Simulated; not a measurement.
# Which line is the isotropic one? ²³Na in Na₃MnF₆

Na₃MnF₆ (space group P2₁/c, No. 14). Each Mn ion has spin 2; the little of its spin density that sits at the other nuclei shifts their NMR lines. That density was computed with PBEsol (U = 3.9 eV on Mn), relaxed atoms and all moments parallel, and scaled down to the polarisation that a field gives above the ordering temperature, as S(S + 1)/(T − θ), with θ set to zero, which leaves the size of the shifts rough. The spread of the sidebands comes from the dipole fields of the ions. The spectra are drawn for 7.05 T (79.4 MHz) and 320 K, with lines of a set width; real ones are often much broader and then run together.

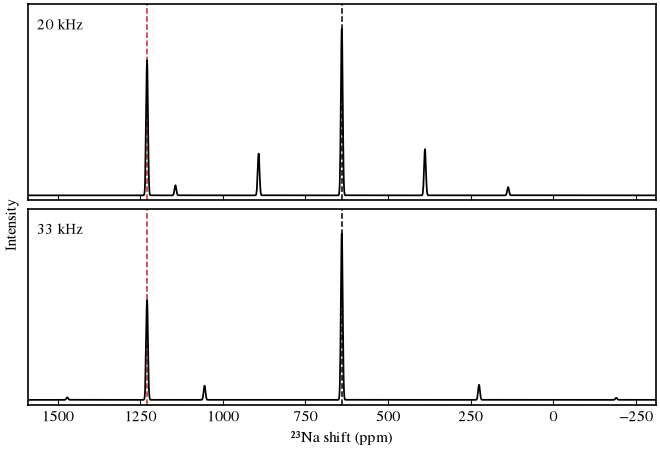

The isotropic lines stand at 640 ppm (Na(1)) and 1229 ppm (Na(2)) (dashed) in both spectra. All others are sidebands, 252 ppm apart at 20 kHz and 415 ppm at 33 kHz, so they move when the rate changes and give themselves away. Orbital shifts and those from an anisotropic g aren't included. Quadrupolar couplings are left out too.

Measured cost: 42 s on 4 threads of Arm Neoverse V1, shared host (SCF and fields at the nuclei, PBEsol+U, spin-polarised, Na3MnF6, 20 atoms, k-mesh 5×4×3, cutoff 420 eV).
